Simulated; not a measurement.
# Bands by layer and vacuum level of monolayer Ta3SBr7, part 3 of 4

How far below the vacuum do the levels of monolayer Ta3SBr7 lie, and where along the normal do they sit?

DFT, PBEsol, plane-wave PAW, default files, scalar-relativistic (the session's first sound run).

So far, gap on the k-mesh (eV): step 3 (relaxing the atoms) 0.946.

### Step 4. Layer-resolved bands, DOS and potential

The main run: bands along the zone's path, the projected DOS and the planar potential.

The input, input.yaml:

```yaml
crystal:
  lattice:
    - [6.9679208163, -0.0006821, 0.0]
    - [3.4845495787, 6.0340562809, 0.0]
    - [0.0, 0.0, 18.4518914765]
  atoms:
    - { symbol: Br, position: [0.9705366404, 0.9705366404, 0.5931384074] }
    - { symbol: Br, position: [0.9705280704, 0.4605115201, 0.5931392951] }
    - { symbol: Br, position: [0.4605115201, 0.9705280704, 0.5931392951] }
    - { symbol: Br, position: [0.4671926158, 0.4671926158, 0.5755859138] }
    - { symbol: Ta, position: [0.664725601, 0.0721203722, 0.5005557964] }
    - { symbol: Ta, position: [0.0721203722, 0.664725601, 0.5005557964] }
    - { symbol: Ta, position: [0.6647278575, 0.6647278575, 0.5005560327] }
    - { symbol: Br, position: [0.2972494732, 0.2972494732, 0.4243298853] }
    - { symbol: Br, position: [0.8070879123, 0.2972493216, 0.4243314942] }
    - { symbol: Br, position: [0.2972493216, 0.8070879123, 0.4243314942] }
    - { symbol: S, position: [0.8005319415, 0.8005319415, 0.4063500384] }
kpoints:
  mp_grid: { grid: [6, 6, 1] }
scf:
  occupations: { method: fermi_dirac, width: 0.02 }
  n_extra_bands: 17
hamiltonian:
  xc: pbesol
  pseudopotentials: { kind: paw }
output:
  forces: true
  write_potential: true
  volumetric_format: []
  efg: { contact_densities: true }
  dos:
    projected: true
    de: 0.05
    e_range: [-30, 12]
    method: { smearing: { sigma: 0.12, scheme: gaussian } }
  eigenstates:
    kpoints:
      - [-0.33333333, 0.33333333, 0.0]
      - [-0.375, 0.3125, 0.0]
      - [-0.41666667, 0.29166667, 0.0]
      - [-0.45833333, 0.27083333, 0.0]
      - [0.5, 0.25, 0.0]
      - [0.45833333, 0.22916667, 0.0]
      # [... 30 more points ...]
      - [-0.375, 0.25, 0.0]
      - [-0.35416667, 0.29166667, 0.0]
    e_range: [-8.0, 6.0]
    unfold:
      supercell_matrix: [[1, 0, 0], [0, 1, 0], [0, 0, 1]]
      layers:
        axis: 3
        edges: [0.18957, 0.434743, 0.467228, 0.532262, 0.565074, 0.809919]
efield:
  axis: 3
  dipole_correction: true
```

Command:

```sh
dft run input.yaml --threads 4 --pin off --max-ram 8192MiB --backend cpu --events-out ev --progress --plain --runs-dir out
```

Numbers of over 12 decimals in the logs are rounded to 6 here.

Log:

```text
Warning: the atoms were moved onto the symmetric positions of the space group found under crystal.symmetry.tolerance 1.0e-5 (fractional; no operation is sought that the atoms, as they stand in a round, miss by more than twice it, and no atom is moved by as much as it), and the run uses the moved positions. Before a round's move an operation carried an atom to 1.08e-4 Å from where it should land, the largest such dist [...]
[...]
Ta: output.efg is read without spin–orbit coupling, which moves field gradients at and beside such atoms by some per cent and up to a factor of two; PAW files take it under magnetization.noncollinear and magnetization.spin_orbit
[...]
Crystal: 11 atoms, lattice volume = 775.850 Å³
Basis set: ecut = 420 eV, 15163 PW (Γ), exchange–correlation on 96×96×250 points (8 copies of the dense FFT grid, shifted against one another)
Bands: 64, of which v1, the nominal top of the filled ones, is band 47 counted from 1 (46 counted from 0)
Symmetry: 6 space group operations
[...]
k-points: 7 of 36 (time reversal used)
[...]
SCF iter   1: F=—  HF=-49470.165700 eV  |F-HF|=—  |Δ(HF+E_count)|=         —  Δρ=3.66e-3  dr2=1.48e-1  ethr=1.77e-3  p=0.155 e·Å  D=3.62e-2 V/Å  ΔV_dip=-0.67 eV  dr2_dipole=8.19e-3  V_vac-E_F(+/−)=4.38/5.05 eV  ⟨swp⟩=8.6  Hψ=2263  notcnv=0  defer=18
[...]
SCF iter   8: F=-49470.141406 eV  HF=-49470.141406 eV  |F-HF|=3.63e-8  |Δ(HF+E_count)|=   7.81e-7  Δρ=2.10e-6  dr2=5.08e-8  ethr=1.06e-10  p=0.213 e·Å  D=4.97e-2 V/Å  ΔV_dip=-0.92 eV  dr2_dipole=1.66e-9  V_vac-E_F(+/−)=4.17/5.09 eV  ⟨swp⟩=25.9  Hψ=4620  notcnv=0
SCF 1 converged in 8 iterations: F = -49470.141406 eV  dr2 = 5.08e-8
[...]
NSCF: frozen V_eff on 38 k-points
efield: sawtooth ramp at fractional position 0.9497 (kept from the solve that this one continues, or follows in the run), width 0.1000; the density the first Hamiltonian is built on has a dipole p = 0.213 e·Å; the dipole correction subtracts the counter field D = 4.97e-2 V/Å, which shifts the + side's vacuum level by -0.92 eV against the − side's; the planar-averaged density in the ramp window peaks in size at 2.4e-6 e/Å³
WARN: The output density's exchange-correlation potential varies sharply where the density is thin. Do not read a vacuum level from v_tot or v_xc, or from such a field of the output density. On a cell that repeats whose density bears no net charge and no dipole along the vacuum's axis use v_es (v_loc + v_h of the components); under efield.dipole_correction with no amplitude use v_es + v_field, which holds any externa [...]
SCF converged after 8 iterations
Free energy (F): -49470.141406 eV
[...]
Internal energy: -49470.141406 eV  (E = F + TS)
E sigma→0 (E₀):  -49470.141406 eV
Fermi energy:    -0.208686 eV
Dipole field:    D = 0.049692 V/Å  (p = 0.213061 e·Å, saw-weighted, corrected)
Work function:   Φ+ = 4.1735 eV   Φ− = 5.0904 eV
[...]
--- Forces (eV/Å), atoms counted from 1 ---
  atom   1  Br    -0.00810304    -0.00467724     0.03710939
  atom   2  Br     0.00000091     0.00935606     0.03710939
  atom   3  Br     0.00810213    -0.00467882     0.03710939
  atom   4  Br    -0.00000000    -0.00000000     0.03867937
  atom   5  Ta    -0.00000150    -0.01539423     0.00652266
  atom   6  Ta    -0.01333104     0.00769842     0.00652266
  atom   7  Ta     0.01333255     0.00769581     0.00652266
  atom   8  Br     0.00234735     0.00135494    -0.04502107
  atom   9  Br    -0.00234708     0.00135540    -0.04502107
  atom  10  Br    -0.00000026    -0.00271033    -0.04502107
  atom  11  S     -0.00000000     0.00000000    -0.03460200
  max |Σ_I F_I| component: 8.97e-5 eV/Å
--- PAW observables at the nuclei: V_zz in 10²¹ V/m², potentials from the cell's mean, atoms counted from 1 ---
  atom   1  Br V_zz =   -15.479216   η = 0.6291   by run symmetry: allowed
            electrostatic potential = -4899.439143 V   contact ρ = 292715.244761 e/Å³
  atom   2  Br V_zz =   -15.479216   η = 0.6291   by run symmetry: allowed
            electrostatic potential = -4899.439143 V   contact ρ = 292715.244759 e/Å³
  atom   3  Br V_zz =   -15.479216   η = 0.6291   by run symmetry: allowed
            electrostatic potential = -4899.439143 V   contact ρ = 292715.244761 e/Å³
  atom   4  Br V_zz =    -8.433144   η = 0.0000   by run symmetry: allowed
            electrostatic potential = -4899.551930 V   contact ρ = 292712.846596 e/Å³
  atom   5  Ta V_zz =   -21.096951   η = 0.0042   by run symmetry: allowed
            electrostatic potential = -14476.353482 V   contact ρ = 8144122.536024 e/Å³
  atom   6  Ta V_zz =   -21.096951   η = 0.0042   by run symmetry: allowed
            electrostatic potential = -14476.353482 V   contact ρ = 8144122.536051 e/Å³
  atom   7  Ta V_zz =   -21.096951   η = 0.0042   by run symmetry: allowed
            electrostatic potential = -14476.353482 V   contact ρ = 8144122.536051 e/Å³
  atom   8  Br V_zz =   +18.620068   η = 0.9367   by run symmetry: allowed
            electrostatic potential = -4900.103982 V   contact ρ = 292714.732817 e/Å³
  atom   9  Br V_zz =   +18.620068   η = 0.9367   by run symmetry: allowed
            electrostatic potential = -4900.103982 V   contact ρ = 292714.732817 e/Å³
  atom  10  Br V_zz =   +18.620068   η = 0.9367   by run symmetry: allowed
            electrostatic potential = -4900.103982 V   contact ρ = 292714.732816 e/Å³
  atom  11  S  V_zz =    -1.621544   η = 0.0000   by run symmetry: allowed
            electrostatic potential = -1625.574977 V   contact ρ = 19701.742186 e/Å³
--- Band table (eV; the first three rows and the last of 7) ---
  k-point 0: bands = [... 43 lower, -2.0974, -1.3477, -0.8270, -0.8270, 0.3351, 1.3200, 1.3200, 2.1726, ... 13 higher]
  k-point 1: bands = [... 43 lower, -2.1563, -1.3473, -0.8029, -0.7822, 0.3349, 1.3234, 1.3401, 2.1729, ... 13 higher]
  k-point 2: bands = [... 43 lower, -2.2693, -1.3334, -0.7869, -0.6967, 0.2728, 1.3714, 1.3771, 1.9466, ... 13 higher]
  k-point 6: bands = [... 43 lower, -2.6754, -1.1859, -0.8142, -0.6722, 0.3081, 1.1649, 1.5997, 1.9509, ... 13 higher]
```

The job ended after 70 s (4 threads of Arm Neoverse V2, shared host; peak memory 2.3 GiB; 4.6 min of CPU time).

Numbers from this step:

```
free energy                                                         : -49470.1414 eV
Fermi energy                                                        : -0.2087 eV
symmetry operations                                                 : 6
gap on the k-mesh                                                   : 0.8730 eV
zero of energy                                                      : valence-band maximum
share of occupied states in no projected shell                      : 0.0078 of the occupied states in the window
ionisation potential, upper face                                    : 4.622 eV
upper vacuum level less the lowest empty level (Kohn–Sham affinity) : 3.749 eV
ionisation potential, lower face                                    : 5.538 eV
```

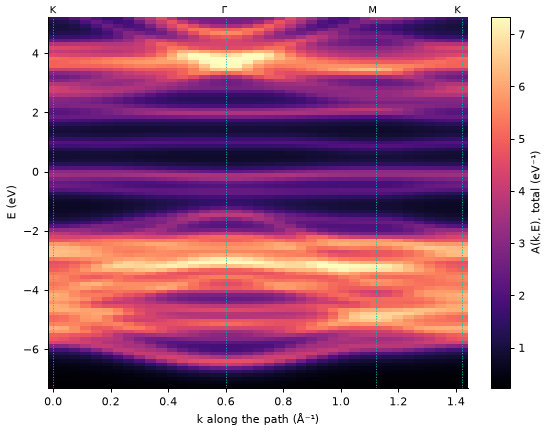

A(k,E), total over k along the path and E. Zero: valence-band maximum.

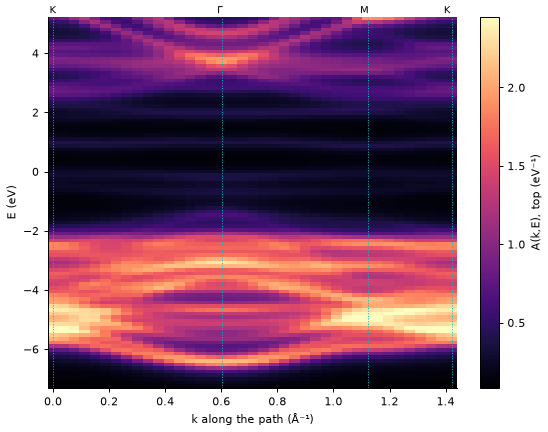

A(k,E), top over k along the path and E. Zero: valence-band maximum.

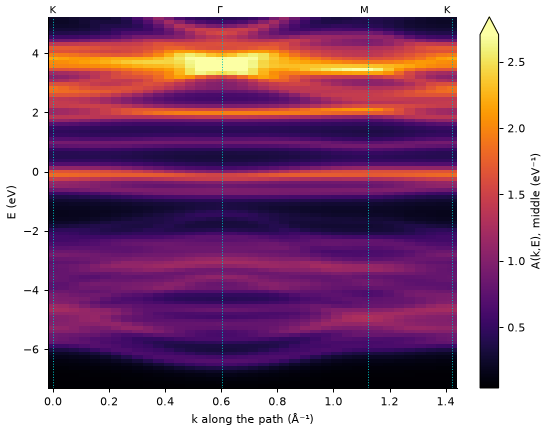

A(k,E), middle over k along the path and E. Zero: valence-band maximum.

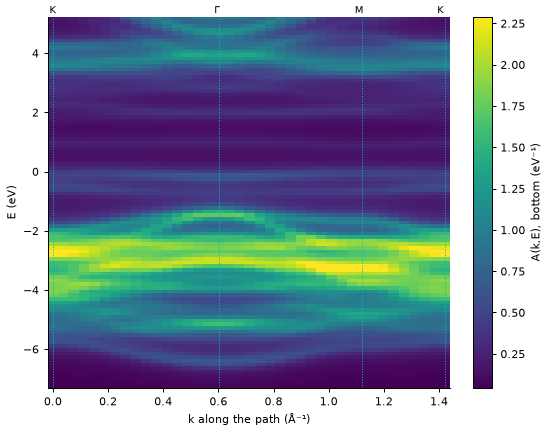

A(k,E), bottom over k along the path and E. Zero: valence-band maximum.

Peaks of A(k,E) at the labelled points: for each region the eleven nearest the zero at most, each over 6 % of that point's highest, and the highest may be left out; weight and spread sum the levels within three half widths or 0.3 eV, so near peaks share levels. Peaks of the spectral function, the first 40 of 131 rows:

```
point  weight on  E (eV)  A (1/eV)  weight near the peak  rms spread of levels (eV)
    K      total   -4.19     6.185                     7                      0.314
    K      total   -3.61     5.595                     6                      0.307
    K      total   -2.77     6.439                     7                      0.292
    K      total   -0.49     2.482                     3                      0.217
    K      total   -0.09     3.381                     3                      0.217
    K      total    0.97     2.046                     1                          0
    K      total    1.85     2.392                     2                      0.217
    K      total    2.29     2.919                     4                      0.366
    K      total    2.79     4.273                     4                      0.251
    K      total    3.79     5.137                     6                      0.283
    K      total    4.19     4.411                     4                        0.2
    K        top   -5.31      2.65                  3.04                      0.312
    K        top   -4.63     2.387                 2.473                       0.29
    K        top   -3.45     1.655                 1.542                      0.306
    K        top   -2.51     1.936                 1.756                      0.235
    K        top   -0.51     0.251                 0.228                      0.221
    K        top   -0.11     0.292                 0.228                      0.221
    K        top    0.97     0.393                 0.203                          0
    K        top    2.73     0.822                 0.712                      0.216
    K        top    3.79      0.96                 0.987                      0.271
    K        top    4.21     0.826                 0.756                      0.214
    K     middle   -4.63     1.244                 1.308                      0.303
    K     middle   -3.61     0.819                 0.879                      0.323
    K     middle   -3.21     0.801                 1.085                      0.354
    K     middle   -2.83     0.924                 0.932                      0.293
    K     middle   -0.09     1.835                 1.568                      0.203
    K     middle    0.97     0.904                 0.439                          0
    K     middle    1.83     1.363                 1.186                      0.217
    K     middle    2.27     1.488                 2.066                      0.373
    K     middle    2.77      1.89                 1.875                      0.261
    K     middle    3.83     2.187                 2.443                      0.273
    K     middle    4.19     1.708                 1.683                      0.193
    K     bottom   -5.27     0.869                  0.92                      0.325
    K     bottom   -4.07     1.876                 2.359                       0.33
    K     bottom   -3.69     1.913                  2.32                      0.333
    K     bottom   -2.73     2.353                 2.538                      0.295
    K     bottom   -0.51     0.556                 0.506                      0.227
    K     bottom   -0.13     0.491                 0.506                      0.227
    K     bottom    0.97     0.254                 0.116                          0
    K     bottom    2.27     0.311                  0.29                      0.337
```

The DOS has structure finer than the step of the table below, so its rows give means over 2 eV, whole bins alone (the curve runs from -18.3 to 4.87 eV). Peaks (eV: height): total -3.9: 14.3, -3.2: 18.8, -2.5: 16.9, 3.6: 15.0; Br 4p -4.6: 9.79, -3.8: 10.2, -3.2: 13.1, -2.4: 12.5; Ta 5d -0.1: 11.4, 2.0: 9.08, 2.8: 5.87, 3.6: 9.28; S 3p -3.9: 1.22, -3.2: 2.60, -2.5: 2.71, 3.8: 1.50; S 3s -12.4: 6.21.

* holds the states left over by the projection beside any projected weight of its own. Table of DOS by E, zero at the valence-band maximum; means over each step; 7 of 8 lines; values in states/eV/cell:

```csv
E (eV),total,Br 4p,Ta 5d,S 3p,S 3s,Ta 6s,Ta 6p*
-16,6.12,0.0505,0.330,0.00505,0.00331,0.323,0.0202
-14,0.883,0.00498,0.0495,7.7e-4,5.6e-4,0.0136,0.00221
-12,1.00,0.00709,0.123,0.00775,0.757,0.0730,0.0124
-10,0,0,0,0,0,0,0
-8,0,0,0,0,0,0,0
-6,5.92,4.21,0.891,0.176,0.0235,0.409,0.0627
-4,11.3,8.26,1.70,0.953,0.0648,0.0791,0.161
-2,6.75,5.25,0.583,0.780,0.00516,0.0208,0.0786
0,3.68,0.555,2.75,0.231,0.0146,0.0271,0.0969
2,4.13,0.634,3.11,0.0363,0.00122,0.0323,0.243
```

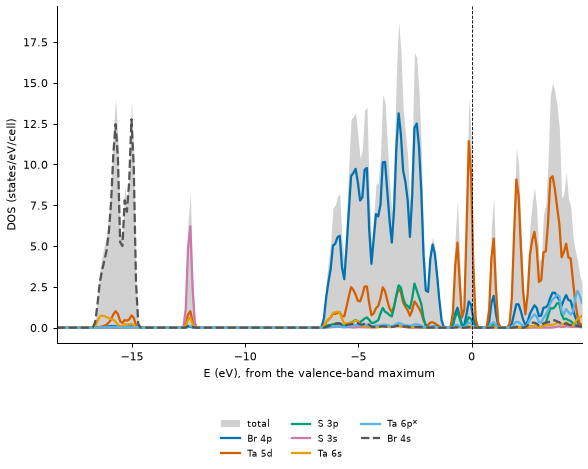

DOS, plotted against E.

Simulated valence spectra by photon energy, shown to 13 eV, since a deeper line would dwarf them at some energies; the 100 % can be that line's tail at the edge; this run's widths, added to any smearing of the DOS itself: Gaussian 0.45 eV, Lorentzian 0.05 eV plus 0.03 an eV of depth. Table of intensity by binding energy, zero at the valence-band maximum; values in % of the maximum within 13 eV:

```csv
binding energy (eV),21.2 eV,150 eV,1486.7 eV,2150 eV,8047.8 eV
0,78.1,21.5,63.3,66.7,67.2
2,43.5,42.5,44.8,44.8,45.0
4,83.9,73.8,82.6,83.1,83.7
6,46.2,43.1,47.5,48.2,53.5
8,1.05,1.21,1.30,1.35,1.69
10,0.354,0.916,0.908,0.973,1.53
12,-,8.56,6.96,7.29,10.2
```

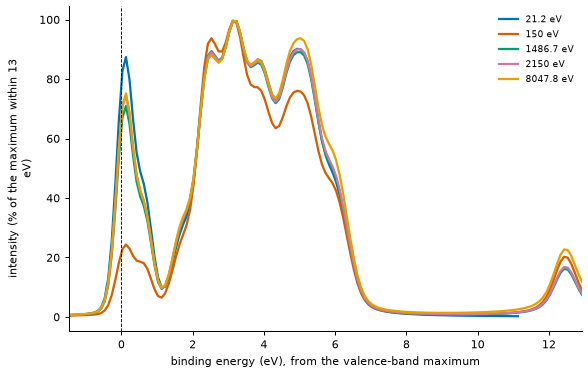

Intensity, plotted against binding energy.

Maxima picked by a test of local sharpness, so broad peaks and shoulders can be missing; peaks within 0.45 eV of a curve's cut are left out. Valence peaks, by row:

| photon energy (eV) | binding energy (eV) | height (% of the maximum within 13 eV) | main shell | its share (%) |
| --- | --- | --- | --- | --- |
| 21.2 | 4.952 | 90.21 | Br 4p | 69.51 |
| 21.2 | 3.852 | 86.75 | Br 4p | 69.55 |
| 21.2 | 3.202 | 100 | Br 4p | 71.9 |
| 21.2 | 2.502 | 89.03 | Br 4p | 76.99 |
| 21.2 | 0.1022 | 87.94 | Ta 5d | 91.76 |
| 150 | 15.7 | 79.62 | Br 4s | 97.29 |
| 150 | 12.45 | 20.41 | S 3s | 86.07 |
| 150 | 4.952 | 76.1 | Br 4p | 82.56 |
| 150 | 3.152 | 100 | Br 4p | 70.63 |
| 150 | 2.502 | 93.9 | Br 4p | 71.51 |
| 150 | 0.1022 | 24.37 | Ta 5d | 53.71 |
| 1487 | 15.65 | 75.44 | Br 4s | 91.86 |
| 1487 | 12.45 | 16.28 | S 3s | 69.22 |
| 1487 | 5.002 | 89.14 | Br 4p | 72.03 |
| 1487 | 3.852 | 85.66 | Br 4p | 73.29 |
| 1487 | 3.152 | 100 | Br 4p | 75.35 |
| 1487 | 2.502 | 89.54 | Br 4p | 80.01 |
| 1487 | 0.1022 | 71.3 | Ta 5d | 88.57 |
| 2150 | 15.65 | 86.08 | Br 4s | 92.35 |
| 2150 | 12.45 | 16.94 | S 3s | 67.55 |
| 2150 | 5.002 | 90.14 | Br 4p | 70.57 |
| 2150 | 3.852 | 86.17 | Br 4p | 72.38 |
| 2150 | 3.152 | 100 | Br 4p | 74.91 |
| 2150 | 2.502 | 89.13 | Br 4p | 79.91 |
| 2150 | 0.1022 | 75.13 | Ta 5d | 89.31 |
| 8048 | 15.65 | 179.3 | Br 4s | 95.5 |
| 8048 | 12.45 | 22.9 | S 3s | 63.23 |
| 8048 | 5.002 | 93.78 | Br 4p | 66.9 |
| 8048 | 3.852 | 86.72 | Br 4p | 71.41 |
| 8048 | 3.202 | 100 | Br 4p | 74.25 |
| 8048 | 2.502 | 88.25 | Br 4p | 80.27 |
| 8048 | 0.1022 | 75.64 | Ta 5d | 88.76 |

From the valence-band maximum. Planar mean, electrostatic potential against z:

| z (Å) | planar mean, electrostatic potential (eV) |
| --- | --- |
| 0 | 5.08 |
| 2 | 5.54 |
| 4 | 5.54 |
| 6 | 5.33 |
| 8 | -9.81 |
| 10 | -4.84 |
| 12 | 3.15 |
| 14 | 4.62 |
| 16 | 4.62 |
| 18 | 4.86 |

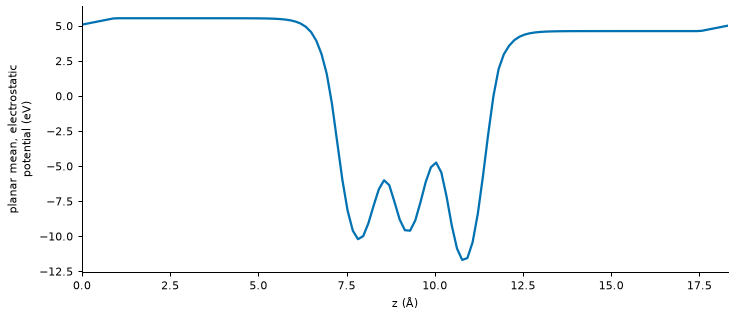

Planar mean, electrostatic potential, plotted against z.

The intensity has structure finer than the step of the table below, so its rows give means over 2 eV, whole bins alone (the curve runs from -18.3 to 1.47 eV). Peaks (eV: height): Br K-beta valence -3.5: 100.0; Br K-beta valence, E along x -3.6: 98.1; Br K-beta valence, E along y -3.6: 98.1; Br K-beta valence, E along z -3.3: 104; Br L3-N1 -15.5: 100.0.

Shapes are the site's partial DOS without matrix elements, which overweights lines from ligand s bands. Intensity against emission energy less the core level's binding energy, zero at the valence-band maximum; means over each step; 7 of 11 lines; values in % of the unpolarised maximum:

```csv
emission energy less the core level's binding energy (eV),Br K-beta valence,"Br K-beta valence, E along x","Br K-beta valence, E along y","Br K-beta valence, E along z",Br L3-N1,Ta L-beta5,S K-beta
-16,2.33,2.37,2.37,2.25,77.2,16.1,0.451
-14,3.09,3.13,3.13,3.01,36.6,17.9,0.522
-12,4.64,4.69,4.69,4.53,6.81,18.7,0.850
-10,8.39,8.52,8.52,8.15,2.70,23.3,0.869
-8,20.6,21.2,21.2,19.5,1.79,38.9,2.17
-6,61.2,61.8,61.8,59.9,3.52,70.7,15.0
-4,96.3,94.6,94.6,99.7,2.97,96.1,59.3
-2,72.5,71.5,71.5,74.5,1.28,99.7,54.5
0,26.4,26.0,26.0,27.0,0.588,90.2,15.5
```

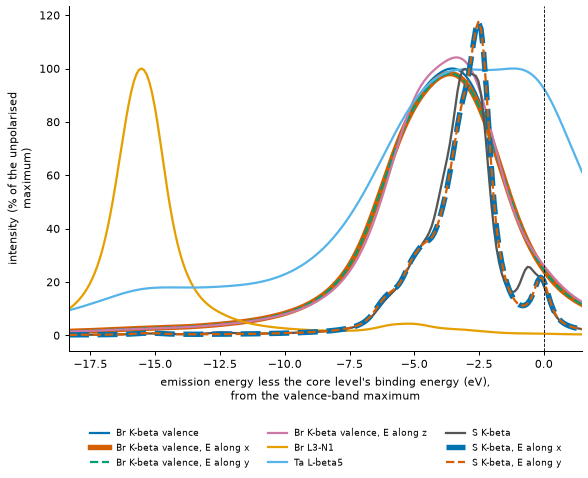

Intensity against emission energy less the core level's binding energy.

Sums over each group's atoms; left-over states aren't shared out by site. Site centres, by row:

```
  group  element  shell  occupied states  centre of occupied part (eV)  centre up to the window's top (eV)
layer 1       Br     4s            7.401                        -15.33                              -14.44
layer 1       Br     4p            20.69                        -4.135                              -3.365
layer 2       Ta     6s            1.882                        -9.633                              -6.354
layer 2       Ta     5d            11.92                        -3.555                              0.1957
layer 3       Br     4s            5.592                        -14.71                              -13.91
layer 3       Br     4p            15.67                        -3.412                              -2.779
layer 3        S     3s            1.734                         -11.4                              -10.67
layer 3        S     3p             4.28                        -3.143                              -1.625
```

Window up to 4.9 eV. Shell moments, by row:

```csv
element,shell,occupied states an atom,centre of occupied part (eV),rms width of occupied part (eV),centre up to the window's top (eV),rms width up to the window's top (eV)
Br,4s,1.856,-15.06,2.305,-14.21,4.481
Br,4p,5.194,-3.824,1.526,-3.115,2.574
Ta,6s,0.6274,-9.633,5.201,-6.354,7.388
Ta,6p*,0.2705,-4.187,3.609,2.084,3.713
Ta,5d,3.975,-3.555,3.982,0.1957,4.225
S,3s,1.734,-11.4,2.917,-10.67,4.343
S,3p,4.28,-3.143,1.555,-1.625,3.161
```

The spectra weight each projected shell by its atomic cross section (Dirac–Hartree–Slater) and angular factor, for unpolarised light with the analyser at 45° from the beam. Broadening, on top of any smearing of the DOS itself: a Gaussian of 0.45 eV and a Lorentzian of 0.05 eV plus 0.03 times the binding energy (full widths), Fermi edge at 300 K. Each atom is damped by exp[−depth/(λ cos θ)], θ = 0° from the normal, λ from the universal curve. The files freeze Ta 4f, so the spectra stop above those lines. Curves are cut 10 eV under the photon energy, above any shell that the free atom's threshold puts out of reach, or at the lower edge of the window: 11.2 eV at 21.2 eV, 18.4 eV at 150 eV, 18.4 eV at 1486.7 eV, 18.4 eV at 2150 eV and 18.4 eV at 8047.8 eV. A star in tables and legends marks shells that hold the states left over by the projection (0.8 % of the filled ones), a stand-in for orbitals that the files don't project on. Dipole terms alone, which is rough above 3 keV; no background, satellites or final-state effects.

Share of each shell in the spectrum's area (%), by photon energy:

```
shell  21.2 eV  150 eV  1486.7 eV  2150 eV  8047.8 eV
Br 4s      0.0    27.8       23.5     25.9       42.7
Br 4p     62.1    51.6       48.8     46.4       34.9
Ta 6s      0.0     0.5        0.6      0.7        1.8
Ta 5d     35.8     5.3       23.1     23.5       17.9
 S 3s      0.0     3.8        2.2      2.2        2.1
 S 3p      2.0    10.8        1.6      1.2        0.4
```

(Part 3 of 4 ends here.)

[Logs are printed without paths, hosts, clocks, repeated set-up lines and the standing remarks that a program may print on its own settings, such as how far it seeks lower states.]

[Hosts, paths, dates, database ids (printed as entryN), source tags and the programs' standing remarks are cut or masked in the printed files.]

[Maps of the electrostatic potential energy from the program leave out the sawtooth potential of an applied field or a dipole correction, so their vacuum need not be flat; work functions include it.]
